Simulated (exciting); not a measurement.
# The S L₂,₃ edge of SnS, electron and core hole interacting

SnS, cubic, space group Fm3̄m (No. 225), a = 5.800 Å. The absorbing S atom has six Sn at 2.90 Å as nearest neighbours. The all-electron program exciting solved the Bethe–Salpeter equation for the S L₂,₃ edge on LDA bands, with 19 empty bands on 4 × 4 × 4 k-points and a Lorentzian half width of 0.45 eV. The legend names which part of the interaction between the excited electron and the core hole is kept.

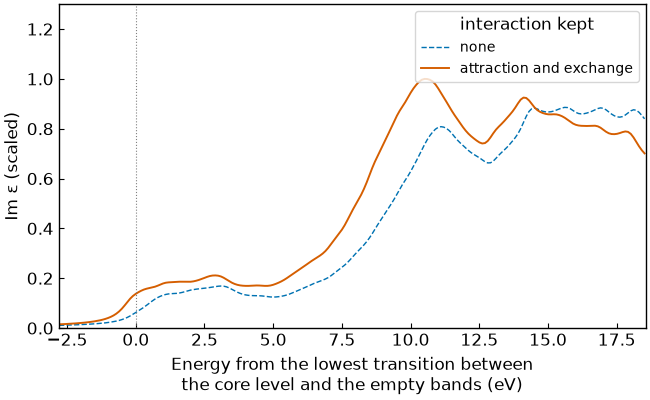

The first bright line lies 0.2 eV below the plot's zero, too little on such a mesh to tell whether the core hole binds the electron. On 64 k-points such energies aren't converged. Leaving out the exchange part of the interaction changes the curve by at most 8 % of its height. With 64 k-points the small features at higher energy aren't all real. The computed onset is no measured edge energy, so only energy differences are shown.

Wall times in the study that this comes from, which may hold more runs than are used here (exciting, LDA, LAPW, SnS, 2 atoms, k-mesh 4×4×4), on shared hosts:

| run | empty bands | hardware | runs | wall time |
| --- | --- | --- | --- | --- |
| SCF | – | 2 MPI ranks of AMD EPYC 9R14 (Zen 4) | 2 | 12 s each |
| core-level BSE | 19 | 2 MPI ranks of AMD EPYC 9R14 (Zen 4) | 1 | 27 min |
| independent-particle core spectrum, from stored matrix elements | 19 | 2 threads of AMD EPYC 9R14 (Zen 4) | 1 | 3 s |
| core-level BSE without exchange, from stored matrix elements | 19 | 2 threads of AMD EPYC 9R14 (Zen 4) | 1 | 6.1 min |

Each time is that of one step. Some steps read the files of earlier runs, which need not all be listed here.
